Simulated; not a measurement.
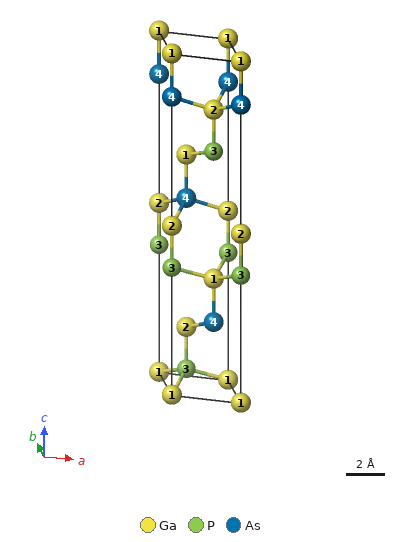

Fig. 1: The structure as given in the input (ball-and-stick view of the cell 3 times as large as that of the calculation, set on its symmetry axes, seen at an oblique angle; atoms are numbered from 1 in the order of the input). Near neighbours in the crystal (not all of them lie inside the picture): Ga has 1 As at 2.45 Å and 3 P at 2.39 Å; Ga has 3 As at 2.42 Å and 1 P at 2.36 Å; P has 4 Ga at 2.36 to 2.39 Å; As has 4 Ga at 2.42 to 2.45 Å.

Geometry relaxation, with input and output: Ga₂AsP (part 1 of 2)

The run: geometry relaxation of Ga₂AsP (4 atoms in the cell). Method and program: DFT PBEsol, scalar-relativistic, plane waves, PAW, PAW set soft_1, no spin polarisation.

The structure derives from a Materials Project entry. Figures and captions count atoms from 1; the log counts them from 0 in places.

What the program printed
```
Warning: [file] the record states the generating functional pbe (its physics header spells it `PBE`), which answers neither for hamiltonian.xc's functional nor for the pbesol family's — results may be inconsistent (PPs are generated against a specific XC)
Warning: [file] the record states the generating functional pbe (its physics header spells it `PBE`), which answers neither for hamiltonian.xc's functional nor for the pbesol family's — results may be inconsistent (PPs are generated against a specific XC)
Warning: [file] the record states the generating functional pbe (its physics header spells it `PBE`), which answers neither for hamiltonian.xc's functional nor for the pbesol family's — results may be inconsistent (PPs are generated against a specific XC)
basis.fft_grid_basis auto: the FFT boxes are laid along the combinations [[1, -1, 0], [0, 1, 0], [0, -1, 1]] of the cell's own vectors, 3.930, 6.807 and 3.930 Å long. The dense box has 27×48×27 points. Along the cell's own vectors, as sized, it would have 48×48×48, 3.16 times as many. Of the 6 symmetry operations that the crystal satisfies within crystal.symmetry.tolerance (time reversal apart; of a slab, those that keep its plane) the dense box along the cell's own vectors carries 6, and the one as laid loses 4 of those. basis.fft_grid_basis: typed keeps the cell's own vectors: state it where this run's energies or levels are differenced outside the engine with another run's, or held beside a run that keeps those vectors. Those combinations have planes normal to reciprocal vector 3, as the cell's own vectors have. Each planar average written beside output.write_density, output.write_potential has a row for each plane of the box: 27. The volumetric files lie along those combinations, not along the cell's own vectors: a cube or XSF file states them, and fields.json those of NumPy files.
Engine: dft, aarch64-unknown-linux-gnu
Pseudopotentials: kind: paw
Pseudopotential: Ga, paw, valence charge 13, recommended cutoff 420 eV (normal), [file]
Pseudopotential: P, paw, valence charge 5, recommended cutoff 420 eV (normal), [file]
Pseudopotential: As, paw, valence charge 15, recommended cutoff 420 eV (normal), [file]
Functional definition: PBEsol
  exchange = pbesol_x
  correlation = pbesol_c
Crystal: 4 atoms, lattice volume = 85.845 Å³
Basis set: ecut = 420 eV, 1701 PW (Γ), FFT grids on a1−a2, a2, −a2+a3, exchange–correlation on 54×96×54 points (8 copies of the dense FFT grid, shifted against one another)
Bands: 28, of which v1, the nominal top of the filled ones, is band 23 counted from 1 (22 counted from 0)
Symmetry: 6 space group operations
Space group: R3m (ITA 160), of the structure as read, at distance tolerance 4.4e-5 Å
k-points: 85 of 729 (time reversal used)
Non-local potential: Ga, projectors of the file, l = 0: 2, l = 1: 2, l = 2: 3, l = 3: 1
Non-local potential: P, projectors of the file, l = 0: 2, l = 1: 2, l = 2: 1
Non-local potential: As, projectors of the file, l = 0: 2, l = 1: 2, l = 2: 3, l = 3: 1
PAW form: soft (Blöchl's): semilocal exchange-correlation on the pseudo side does not see the compensation charge
PAW frozen core: Ga, regenerated for the run's functional, and the local potential with it (the file was generated under x = pbe(κ = 0.804, μ = 0.2195149727645171), c = pbe(β = 0.06672455060314922))
PAW frozen core: P, regenerated for the run's functional, and the local potential with it (the file was generated under x = pbe(κ = 0.804, μ = 0.2195149727645171), c = pbe(β = 0.06672455060314922))
PAW frozen core: As, regenerated for the run's functional, and the local potential with it (the file was generated under x = pbe(κ = 0.804, μ = 0.2195149727645171), c = pbe(β = 0.06672455060314922))
PAW one-centre angular grid: Ga, 590 points (default); XC on 64 Gauss nodes
PAW one-centre angular grid: P, 110 points (default); XC on 64 Gauss nodes
PAW one-centre angular grid: As, 590 points (default); XC on 64 Gauss nodes
Initial density: superposition of atomic densities (chi_scale 0.1, normalization cell, long waves kept (reshape's long-wave potential 0.04 eV rms))
Initial wavefunctions: pseudopotential atomic-orbital guess
Functional: x = pbesol(κ = 0.804, μ = 0.12345679012345678), c = pbesol(β = 0.046)
SCF iter   1: F=—  HF=-13041.177168 eV  |F-HF|=—  |Δ(HF+E_count)|=         —  Δρ=4.45e-2  dr2=1.17e0  ethr=3.10e-3  ⟨swp⟩=7.2  Hψ=11406  notcnv=0
preconditioner: auto → Resta (q_TF=auto, 2.459 Å⁻¹)  ε∞=3.8  [insulator: Δε(μ)=0.831 eV  Ē_g=14.278 eV  σ=0.020 eV  W_gap=1.00  n_scr=22 (ndim 8)  ℏωp=24.0 eV  f_vac=0.000  D(μ)=0.00/eV (n_scr^D=0)  ε∞_Penn≈3.8]
SCF iter   2: F=—  HF=-13040.971245 eV  |F-HF|=—  |Δ(HF+E_count)|=   2.06e-1  Δρ=2.46e-2  dr2=3.51e-1  ethr=2.53e-3  ⟨swp⟩=2.1  Hψ=3409  notcnv=0  defer=85
SCF iter   3: F=—  HF=-13040.892339 eV  |F-HF|=—  |Δ(HF+E_count)|=   7.89e-2  Δρ=3.02e-3  dr2=1.25e-2  ethr=7.62e-4  ⟨swp⟩=2.8  Hψ=3229  notcnv=0  defer=85
SCF iter   4: F=—  HF=-13040.891292 eV  |F-HF|=—  |Δ(HF+E_count)|=   1.05e-3  Δρ=1.49e-3  dr2=2.42e-3  ethr=2.71e-5  ⟨swp⟩=3.0  Hψ=4862  notcnv=0  defer=85
SCF iter   5: F=—  HF=-13040.890991 eV  |F-HF|=—  |Δ(HF+E_count)|=   3.01e-4  Δρ=8.60e-4  dr2=5.38e-4  ethr=5.26e-6  ⟨swp⟩=2.0  Hψ=4591  notcnv=0  defer=85
SCF iter   6: F=—  HF=-13040.891348 eV  |F-HF|=—  |Δ(HF+E_count)|=   3.57e-4  Δρ=2.48e-4  dr2=5.47e-5  ethr=1.17e-6  ⟨swp⟩=2.0  Hψ=4532  notcnv=0  defer=85
SCF iter   7: F=—  HF=-13040.891335 eV  |F-HF|=—  |Δ(HF+E_count)|=   1.23e-5  Δρ=6.98e-5  dr2=2.98e-6  ethr=1.19e-7  ⟨swp⟩=2.0  Hψ=4335  notcnv=0  defer=85
SCF iter   8: F=—  HF=-13040.891337 eV  |F-HF|=—  |Δ(HF+E_count)|=   1.50e-6  Δρ=2.08e-5  dr2=2.57e-7  ethr=6.49e-9  ⟨swp⟩=2.0  Hψ=3825  notcnv=0  defer=85
SCF iter   9: F=-13040.891337 eV  HF=-13040.891337 eV  |F-HF|=3.39e-9  |Δ(HF+E_count)|=   4.69e-7  Δρ=4.06e-6  dr2=1.22e-8  ethr=2.17e-10  ⟨swp⟩=15.6  Hψ=19184  notcnv=0
SCF 1 converged in 9 iterations: F = -13040.891337 eV  dr2 = 1.22e-8
  greatest PAW one-centre occupation: 0.999 electrons in one spin orbital (limit 2), on the As atom at site 3 (counted from 0), in its partial waves of l = 2
relax step   1: F+E_penalty+E_count = -13040.89133736 eV  Δ(F+E_penalty+E_count) = +0.000e0 eV  max|allowed force component| = 2.411e-2 eV/Å  Δτ_max = 0.0000 Å  P = -0.391 GPa  Ω = 85.845 Å³  (9 SCF iters, dr2 threshold 1.00e-7 eV, accepted)
Crystal: 4 atoms, lattice volume = 85.496 Å³
Initial density: handed on by an earlier stage of this run
Initial wavefunctions: those handed on with the density
iter 1 solved again at ethr=1.22e-7 eV; its pass at ethr=3.10e-3 eV (dr2=5.63e-5 eV) is discarded
SCF iter   1: F=—  HF=-13040.892009 eV  |F-HF|=—  |Δ(HF+E_count)|=         —  Δρ=2.72e-4  dr2=5.93e-5  ethr=1.22e-7  ⟨swp⟩=3.0  Hψ=12831  notcnv=0
preconditioner: auto → Resta (q_TF=auto, 2.461 Å⁻¹)  ε∞=3.9  [insulator: Δε(μ)=0.950 eV  Ē_g=14.219 eV  σ=0.020 eV  W_gap=1.00  n_scr=22 (ndim 8)  ℏωp=24.1 eV  f_vac=0.029  D(μ)=0.00/eV (n_scr^D=0)  ε∞_Penn≈3.9]
SCF iter   2: F=—  HF=-13040.891992 eV  |F-HF|=—  |Δ(HF+E_count)|=   1.69e-5  Δρ=1.46e-4  dr2=1.96e-5  ethr=1.22e-7  ⟨swp⟩=1.0  Hψ=2386  notcnv=0
SCF iter   3: F=—  HF=-13040.891989 eV  |F-HF|=—  |Δ(HF+E_count)|=   2.48e-6  Δρ=3.06e-5  dr2=1.10e-6  ethr=4.26e-8  ⟨swp⟩=3.0  Hψ=4335  notcnv=0
SCF iter   4: F=-13040.891989 eV  HF=-13040.891989 eV  |F-HF|=1.66e-7  |Δ(HF+E_count)|=   4.78e-8  Δρ=1.82e-5  dr2=2.33e-7  ethr=8.70e-10  ⟨swp⟩=11.9  Hψ=23130  notcnv=0
SCF 2 converged in 4 iterations: F = -13040.891989 eV  dr2 = 2.33e-7
relax step   2: F+E_penalty+E_count = -13040.89198928 eV  Δ(F+E_penalty+E_count) = -6.519e-4 eV  max|allowed force component| = 6.775e-3 eV/Å  Δτ_max = 0.0028 Å  P = -0.090 GPa  Ω = 85.496 Å³  energy of the carried Pulay correction = +5.687e-5 eV  (4 SCF iters, dr2 threshold 4.00e-7 eV, accepted)
Crystal: 4 atoms, lattice volume = 85.391 Å³
iter 1 solved again at ethr=1.19e-8 eV; its pass at ethr=3.10e-3 eV (dr2=5.49e-6 eV) is discarded
SCF iter   1: F=—  HF=-13040.892045 eV  |F-HF|=—  |Δ(HF+E_count)|=         —  Δρ=8.06e-5  dr2=5.83e-6  ethr=1.19e-8  ⟨swp⟩=2.9  Hψ=12519  notcnv=0
preconditioner: auto → Resta (q_TF=auto, 2.461 Å⁻¹)  ε∞=3.9  [insulator: Δε(μ)=0.955 eV  Ē_g=14.222 eV  σ=0.020 eV  W_gap=1.00  n_scr=22 (ndim 8)  ℏωp=24.1 eV  f_vac=0.029  D(μ)=0.00/eV (n_scr^D=0)  ε∞_Penn≈3.9]
SCF iter   2: F=—  HF=-13040.892037 eV  |F-HF|=—  |Δ(HF+E_count)|=   7.74e-6  Δρ=4.33e-5  dr2=1.90e-6  ethr=1.19e-8  ⟨swp⟩=2.1  Hψ=2968  notcnv=0
SCF iter   3: F=—  HF=-13040.892037 eV  |F-HF|=—  |Δ(HF+E_count)|=   6.46e-8  Δρ=1.33e-5  dr2=1.73e-7  ethr=4.13e-9  ⟨swp⟩=2.8  Hψ=3804  notcnv=0
SCF iter   4: F=—  HF=-13040.892037 eV  |F-HF|=—  |Δ(HF+E_count)|=  1.27e-11  Δρ=6.47e-6  dr2=3.68e-8  ethr=3.76e-10  ⟨swp⟩=2.0  Hψ=3910  notcnv=0
SCF iter   5: F=-13040.892037 eV  HF=-13040.892037 eV  |F-HF|=3.99e-9  |Δ(HF+E_count)|=   2.47e-9  Δρ=2.04e-6  dr2=2.95e-9  ethr=4.78e-11  ⟨swp⟩=9.1  Hψ=15295  notcnv=0
SCF 3 converged in 5 iterations: F = -13040.892037 eV  dr2 = 2.95e-9
relax step   3: F+E_penalty+E_count = -13040.89203743 eV  Δ(F+E_penalty+E_count) = -4.814e-5 eV  max|allowed force component| = 1.257e-3 eV/Å  Δτ_max = 0.0005 Å  P = +0.004 GPa  Ω = 85.391 Å³  energy of the carried Pulay correction = +7.407e-5 eV  (5 SCF iters, dr2 threshold 2.20e-8 eV, accepted)
Initial wavefunctions: pseudopotential atomic-orbital guess (no wavefunctions were taken with the density)
iter 1 solved again at ethr=6.90e-7 eV; its pass at ethr=3.10e-3 eV (dr2=3.18e-4 eV) is discarded
SCF iter   1: F=—  HF=-13040.891960 eV  |F-HF|=—  |Δ(HF+E_count)|=         —  Δρ=9.92e-6  dr2=3.30e-8  ethr=6.90e-7  ⟨swp⟩=3.2  Hψ=17395  notcnv=0
eigensolver tolerance schedule: the retry pair's looser diagonalisation over-reported the residual by 9615.83 of it (diagonalisation noise at an unbounded share of the residual, at the tolerance the schedule requests for it); recorded, not acted on — ethr = c·dr2/N_el stays at c = 1.0e-1
preconditioner: auto → Resta (q_TF=auto, 2.461 Å⁻¹)  ε∞=3.9  [insulator: Δε(μ)=0.956 eV  Ē_g=14.222 eV  σ=0.020 eV  W_gap=1.00  n_scr=22 (ndim 8)  ℏωp=24.1 eV  f_vac=0.029  D(μ)=0.00/eV (n_scr^D=0)  ε∞_Penn≈3.9]
SCF iter   2: F=—  HF=-13040.891954 eV  |F-HF|=—  |Δ(HF+E_count)|=   5.78e-6  Δρ=4.78e-6  dr2=8.98e-9  ethr=7.18e-11  ⟨swp⟩=3.8  Hψ=6047  notcnv=0
SCF iter   3: F=—  HF=-13040.891954 eV  |F-HF|=—  |Δ(HF+E_count)|=   1.77e-9  Δρ=2.43e-6  dr2=3.19e-9  ethr=1.95e-11  ⟨swp⟩=2.0  Hψ=4335  notcnv=0
SCF iter   4: F=—  HF=-13040.891954 eV  |F-HF|=—  |Δ(HF+E_count)|=   1.57e-9  Δρ=6.49e-7  dr2=2.57e-10  ethr=6.94e-12  ⟨swp⟩=2.0  Hψ=4335  notcnv=0
SCF iter   5: F=—  HF=-13040.891954 eV  |F-HF|=—  |Δ(HF+E_count)|=  6.37e-11  Δρ=2.31e-7  dr2=4.16e-11  ethr=1.00e-12  ⟨swp⟩=2.6  Hψ=3970  notcnv=0
SCF iter   6: F=-13040.891954 eV  HF=-13040.891954 eV  |F-HF|=7.28e-12  |Δ(HF+E_count)|=  5.82e-11  Δρ=1.22e-7  dr2=9.22e-12  ethr=1.00e-12  ⟨swp⟩=7.2  Hψ=12530  notcnv=0
SCF 4 converged in 6 iterations: F = -13040.891954 eV  dr2 = 9.22e-12
relax step   4: F+E_penalty+E_count = -13040.89195429 eV  Δ(F+E_penalty+E_count) = +8.313e-5 eV  max|allowed force component| = 1.252e-3 eV/Å  Δτ_max = 0.0000 Å  P = +0.004 GPa  Ω = 85.391 Å³  stress off target by 1.02e-2 GPa  SCF on the basis re-selected at this cell (its energy is not comparable with the rows above)  (6 SCF iters)
```

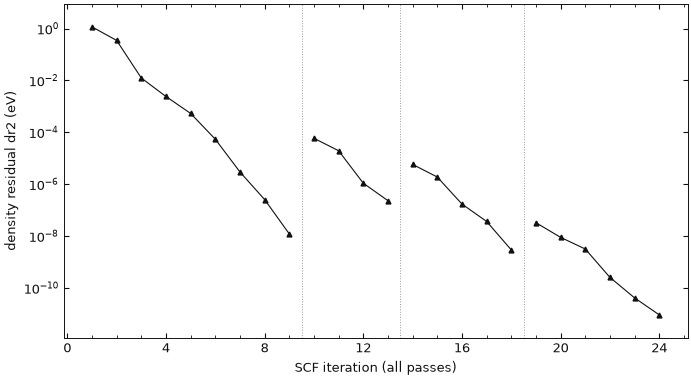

Fig. 2: Convergence of the self-consistent field: density residual dr2 against the SCF iteration. The dotted lines part the SCF passes of the relaxation: geometry steps, rejected trials and re-solves on a re-selected basis. The passes take 9, 4, 5 and 6 iterations.

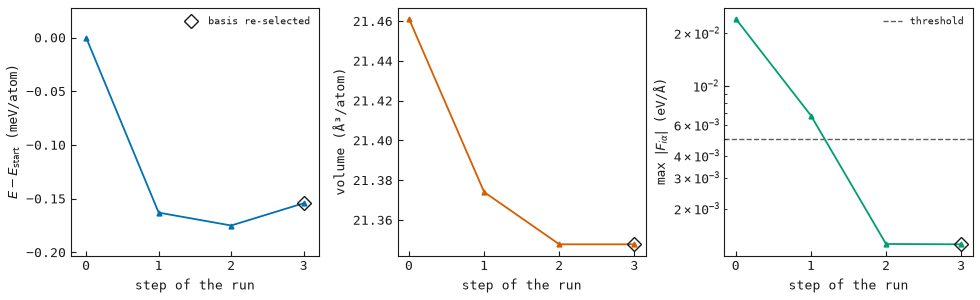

Fig. 3: Progress of the relaxation, step by step (the first geometry is step 0 here and step 1 in the log). After 2 geometry steps the energy has fallen by 0.2 meV per atom. The largest force component goes from 0.024 to 0.0013 eV/Å. The pressure goes from −0.39 to 0.00 GPa. The atoms keep their places relative to the cell (all moves are under 0.005 Å). A last SCF at the same geometry on a re-selected plane-wave basis shifts the energy by +0.0 meV per atom.

Timing: a run of the PBEsol cell relaxation behind this (4 atoms in its input) needed 84 s (wall time) on one thread of Arm Neoverse V2, with a peak memory of 0.45 GiB. The command was `dft run input.yaml --threads 1 --pin off --max-ram 2048MiB --backend cpu --events-out ev --progress --plain --runs-dir out`. The host was shared with other jobs. The program was a development build.
